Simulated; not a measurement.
## STM study: ScHg(100) (Pm-3m bulk, 7 atomic planes (those closer than 0.6 Å count as one), 11 Å, Hg-terminated, slab composition Hg4Sc3)

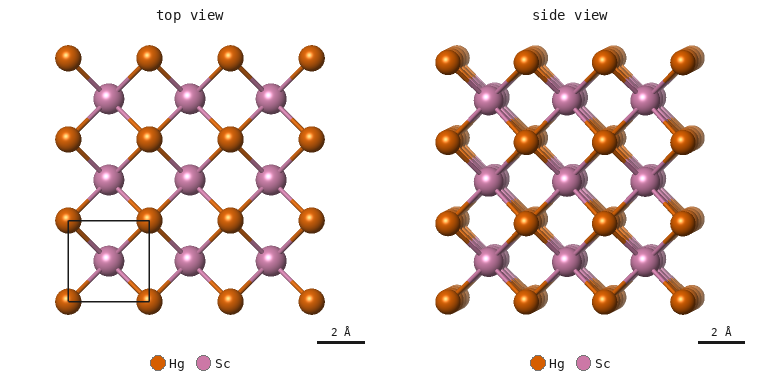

The relaxed structure from above and from the side.

These are results of an electronic-structure code, DFT PBE, scalar-relativistic, plane waves, PAW, not measurements. Cutoff 420 eV, 14 × 14 k-points, Gaussian smearing 0.1 eV, dipole correction. The slab is a cut without reconstruction beyond its cell, at the source's lattice constants, with its lower half held fixed and the rest relaxed. No spin polarisation. Spin–orbit coupling is left out; with Hg it can shift levels and gaps. The run warns that the functional's potential is rough in the thin density of the vacuum, where the tip is; weak contrasts and barriers may feel it.

Tersoff–Hamann simulation (s-wave tip); biases are sample biases. Bias windows are sharp sums over the levels of the k mesh.

```
CELL_PARAMETERS angstrom
3.48000 0.00000 0.00000
0.00000 3.48000 0.00000
0.00000 0.00000 27.44000
ATOMIC_POSITIONS crystal
Hg 0.00000 0.00000 0.30977
Sc 0.50000 0.50000 0.37318
Hg 0.00000 0.00000 0.43659
Sc 0.50000 0.50000 0.50303
Hg 0.00000 0.00000 0.56804
Sc 0.50000 0.50000 0.63465
Hg 0.00000 0.00000 0.69733
```

## 1. One image

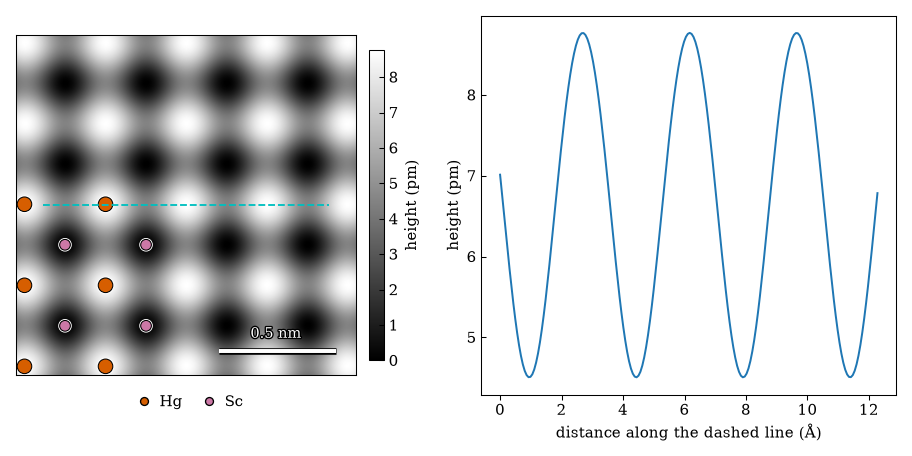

Constant-current image at a set point of 1.7 × 10⁻⁶ e/Å³ of this surface, sample bias +0.25 V. The atoms seen from above are drawn over one corner (deeper ones smaller). The right panel is the profile along the dashed line.

**Which atoms or sites appear bright, which dark, and how strong is the contrast?**

The brightest spots lie over the top Hg atoms; the darkest points are over the sites above the Sc atoms 1.7 Å below the top plane. The corrugation is 9 pm at a mean tip height of 5.0 Å. So weak a contrast (9 pm) depends on the k-mesh and on the tip.

## 2. Approach curves

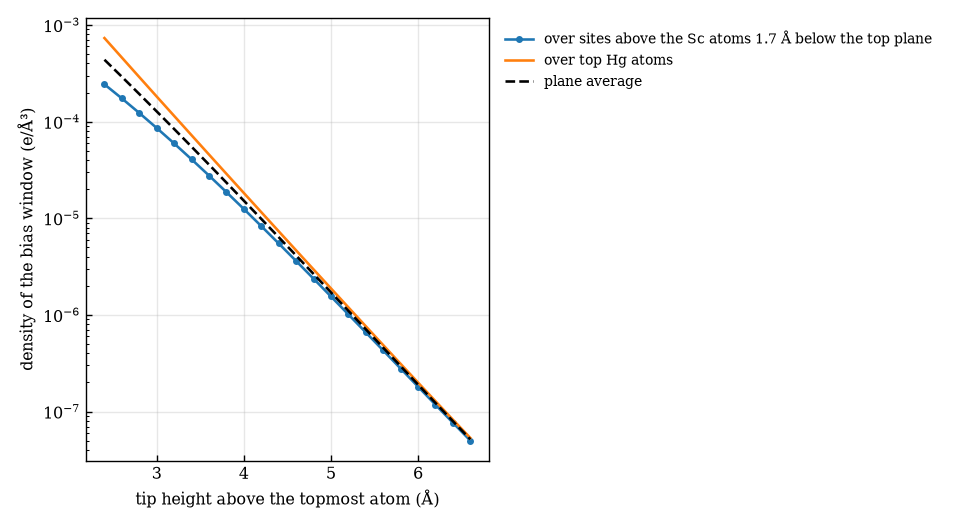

Approach curves over this surface at a sample bias of +0.25 V.

**Estimate the decay constant and the apparent barrier, and compare with the vacuum level, which the run puts 4.25 eV above zero bias.**

Near 4 Å the plane average falls as exp(−2.16 z/Å), a factor of 8.7 per ångström, which gives an apparent barrier of 4.4 eV (0.952 eV Å² times the slope squared). The upper edge of the window lies 4.00 eV under the vacuum level. The apparent barrier is above 4.00 eV.

## 3. States by depth

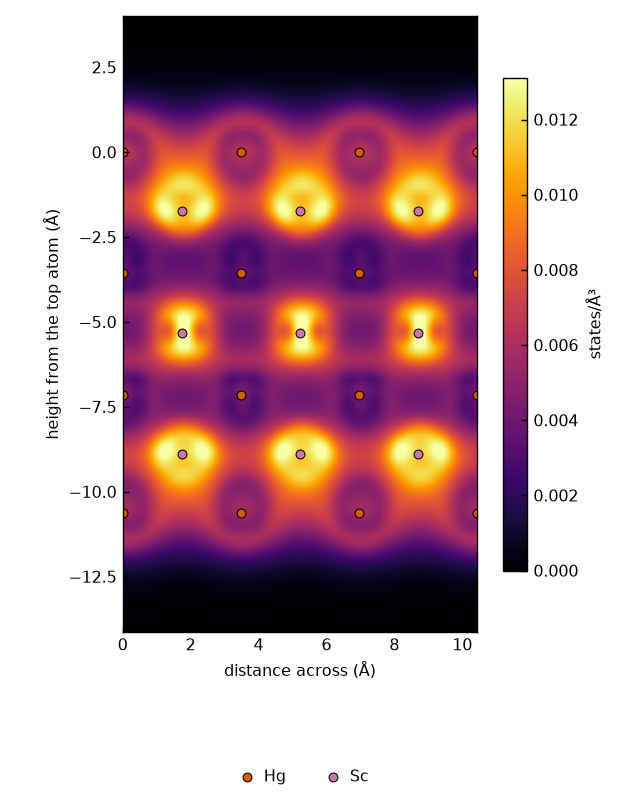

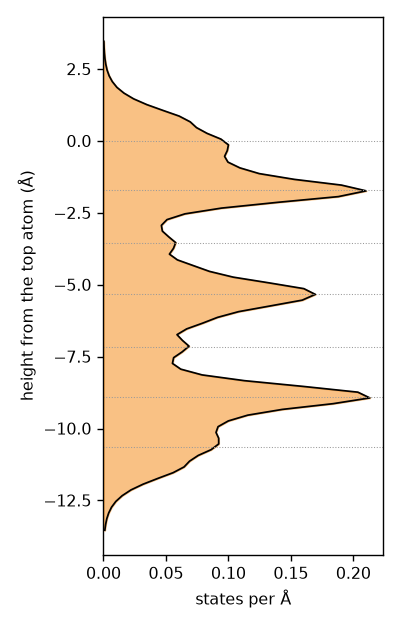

Density of all states between −0.25 and 0.00 eV (zero: the Fermi level) of this surface: side view, averaged along the second cell vector, and the full density summed over planes, the part near the nuclei included (dotted lines mark the atomic planes).

The first picture shows the smooth PAW orbitals' density alone, which lacks about 18 % of these states' charge, near the nuclei; the shares below count all of it.

**Where in the slab do these states sit?**

The window holds 1.3 states per cell. Shares by plane (space cut midway between planes), top to bottom: Hg 15 %, Sc 19 %, Hg 8 %, Sc 17 %, Hg 9 %, Sc 19 %, Hg 13 %; the outer planes' shares include the vacuum, and density in a gap between layers is shared out between the planes on either side.

Timing: of two timed runs behind this (inputs of 7 atoms), the shorter took 91 s of wall time and the longer 3.7 min, on one thread of Arm Neoverse V1. For example: PBE relaxation, 91 s. Launch command: `dft run input.yaml --threads 1 --pin off --max-ram 2211MiB --backend cpu --events-out ev --progress --plain --runs-dir out`. The hosts were shared with other jobs. The program was a development build.
